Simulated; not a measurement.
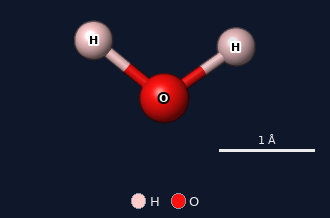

**Figure 1.** The input geometry (ball-and-stick view, seen at a tilt).

## Geometry relaxation of H2O

H2O, computed with RKS PBE0-D4/def2-TZVP.

Figures and captions count atoms from 1; the log counts them from 0 in places.

### The input
```yaml
crystal:
  periodic: [false, false, false]
  atoms:
    - {symbol: H, position_ang: [-0.298767, -1.758731, 0.112825]}
    - {symbol: O, position_ang: [0.047130, -2.160828, 0.925652]}
    - {symbol: H, position_ang: [-0.643334, -2.754035, 1.230911]}
basis:
  gaussian: {orbitals: def2-TZVP}
hamiltonian: {xc: pbe0, dispersion: d4}
relax: {f_tol: 0.005, max_steps: 200}
```

Launch command:
```bash
dft run in.yaml --threads 4 --pin off --events-out ev --progress --plain --max-ram 46080MiB --backend cpu
```

### Log
```
Functional definition: PBE0
  name "PBE0"
  cite "Adamo & Barone, J. Chem. Phys. 110, 6158 (1999) doi:10.1063/1.478522"
  cite "Perdew, Burke & Ernzerhof, Phys. Rev. Lett. 77, 3865 (1996) doi:10.1103/PhysRevLett.77.3865"
  parent pbe
  parameter a = 0.25
  parameter kappa = 0.804
  parameter beta = 0.06672455060314922
  exchange = (1 - a)*pbe_x(kappa = kappa, mu = beta*pi^2/3) + a*exact_x
  correlation = pbe_c(beta = beta)
239 factors; their error is unknown
mean field evaluation 1: about -2074.4276 eV, gradient 5.0e1 eV
mean field evaluation 2: about -2069.5473 eV, gradient 7.3e1 eV
mean field evaluation 4: about -2078.3261 eV, gradient 1.7e-1 eV
mean field evaluation 8: about -2078.3296 eV, gradient 2.6e-1 eV
mean field -2078.32971011 eV, -76.3772081041 hartree, gradient 2.2e-5 eV, S^2 0.000000; 0 other end points of the search recorded, 0 dependent functions left out
the calculation of the forces begins
reference -2078.32972423 eV, -76.3772086231 hartree; 5, 5 occupied and 38, 38 virtual orbitals, 239 factors
relax step   1: F+E_penalty+E_count = -2078.33398116 eV  Δ(F+E_penalty+E_count) = +0.000e0 eV  max|allowed force component| = 4.856e-1 eV/Å  Δτ_max = 0.0000 Å  (23 SCF iters, accepted)
these checks for a lower state are left out or cut short: starts, cluster_reference, orbital_swaps, neighbouring_geometries, increment
239 factors; their error is unknown
mean field evaluation 16: about -2078.3287 eV, gradient 6.4e-1 eV
mean field -2078.33291725 eV, -76.3773259642 hartree, gradient 1.2e-5 eV, S^2 0.000000; 0 other end points of the search recorded, 0 dependent functions left out
the calculation of the forces begins
reference -2078.33293128 eV, -76.3773264797 hartree; 5, 5 occupied and 38, 38 virtual orbitals, 239 factors
relax step   2: F+E_penalty+E_count = -2078.33717613 eV  Δ(F+E_penalty+E_count) = -3.195e-3 eV  max|allowed force component| = 1.065e-1 eV/Å  Δτ_max = 0.0066 Å  (28 SCF iters, accepted)
these checks for a lower state are left out or cut short: starts, cluster_reference, orbital_swaps, neighbouring_geometries, increment
239 factors; their error is unknown
mean field -2078.33307681 eV, -76.3773318279 hartree, gradient 1.2e-5 eV, S^2 0.000000; 0 other end points of the search recorded, 0 dependent functions left out
the calculation of the forces begins
reference -2078.33309081 eV, -76.3773323426 hartree; 5, 5 occupied and 38, 38 virtual orbitals, 239 factors
relax step   3: F+E_penalty+E_count = -2078.33733255 eV  Δ(F+E_penalty+E_count) = -1.564e-4 eV  max|allowed force component| = 1.101e-3 eV/Å  Δτ_max = 0.0018 Å  (27 SCF iters, accepted)
239 factors; their error is unknown
mean field evaluation 32: about -2078.3295 eV, gradient 2.5e-1 eV
```

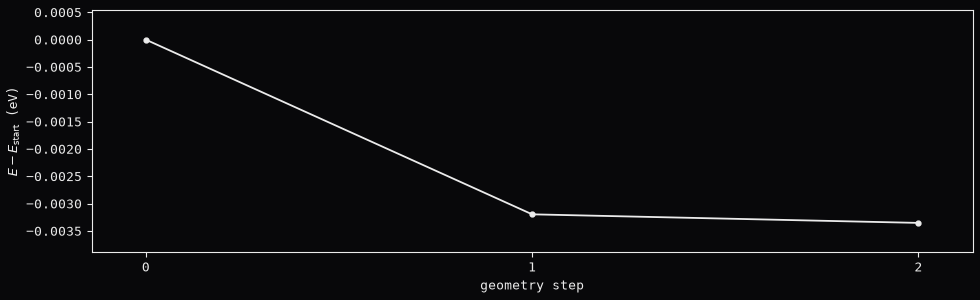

**Figure 2.** Progress of the relaxation, step by step (the first geometry is step 0 here and step 1 in the log). The atom that moves furthest after the best rigid fit is H1 (0.008 Å). By element the largest moves are H 0.008 Å, O 0.004 Å. Distances before and after: H1–O2 0.971 → 0.960 Å. Over 2 geometry steps the energy falls by 0.003 eV. Largest force component: 0.49 eV/Å at the start, 0.0011 eV/Å at the end. (Atoms are counted from 1 in the order of the input.)

```
mean field -2078.33307681 eV, -76.3773318279 hartree, gradient 1.2e-5 eV, S^2 0.000000; 1 other end points of the search recorded, 0 dependent functions left out
the calculation of the forces begins
reference -2078.33309081 eV, -76.3773323426 hartree; 5, 5 occupied and 38, 38 virtual orbitals, 239 factors
Total energy: -2078.33734656 eV, -76.3774887384 hartree
Atom 0 at    -0.299058    -1.763784     0.119587 Å, force    -0.000649    -0.000313    -0.000051 eV/Å
Atom 1 at     0.047311    -2.158574     0.922673 Å, force     0.001101     0.000173     0.000581 eV/Å
Atom 2 at    -0.643224    -2.751237     1.227128 Å, force    -0.000452     0.000140    -0.000530 eV/Å
Dipole moment:    -0.382351    -0.072964    -0.183867 e Å
```

### Trajectory as extended XYZ (Å, eV, eV/Å), 3 frames, from step=1 to step=3
```
3
Properties=species:S:1:pos:R:3:forces:R:3 step=1 energy=-2078.33398
H    -0.2988   -1.7587    0.1128    0.1650  -0.2626   0.4856
O     0.0471   -2.1608    0.9257   -0.1612   0.2304  -0.4383
H    -0.6433   -2.7540    1.2309   -0.0038   0.0322  -0.0473
3
Properties=species:S:1:pos:R:3:forces:R:3 step=2 energy=-2078.33718
H    -0.2990   -1.7627    0.1181    0.0355  -0.0579   0.1065
O     0.0472   -2.1591    0.9233   -0.0327   0.0518  -0.0958
H    -0.6432   -2.7518    1.2280   -0.0029   0.0062  -0.0107
3
Properties=species:S:1:pos:R:3:forces:R:3 step=3 energy=-2078.33733
H    -0.2991   -1.7638    0.1196   -0.0006  -0.0003  -0.0001
O     0.0473   -2.1586    0.9227    0.0011   0.0002   0.0006
H    -0.6432   -2.7512    1.2271   -0.0005   0.0001  -0.0005
```

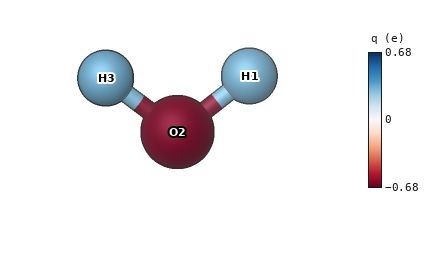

**Figure 3.** Mulliken charges, as the colour of each atom (ball-and-stick view, seen on its broad side; atoms are numbered from 1 in the order of the input; Mulliken charges depend strongly on the basis). By element: H +0.32 and O −0.65 e.

### Summary

| quantity | value |
| --- | --- |
| outcome | converged |
| total energy | −2078.3373 eV |
| mean-field energy | −2078.3331 eV |
| dispersion energy | −0.0043 eV |
| SCF solution under orbital rotations | stable |
| largest force (length of the vector) at the end | 0.001 eV/Å |
| dipole moment | 2.07 D |
| hardware | 4 CPU threads, shared host |
| peak memory | 0.86 GiB |

Timing: the PBE0-D4/def2-TZVP relaxation behind this (3 atoms in its input) took 0.5 s (wall time) on 4 threads of AMD EPYC 7R13. The machine was shared with other jobs. The program was a development build.
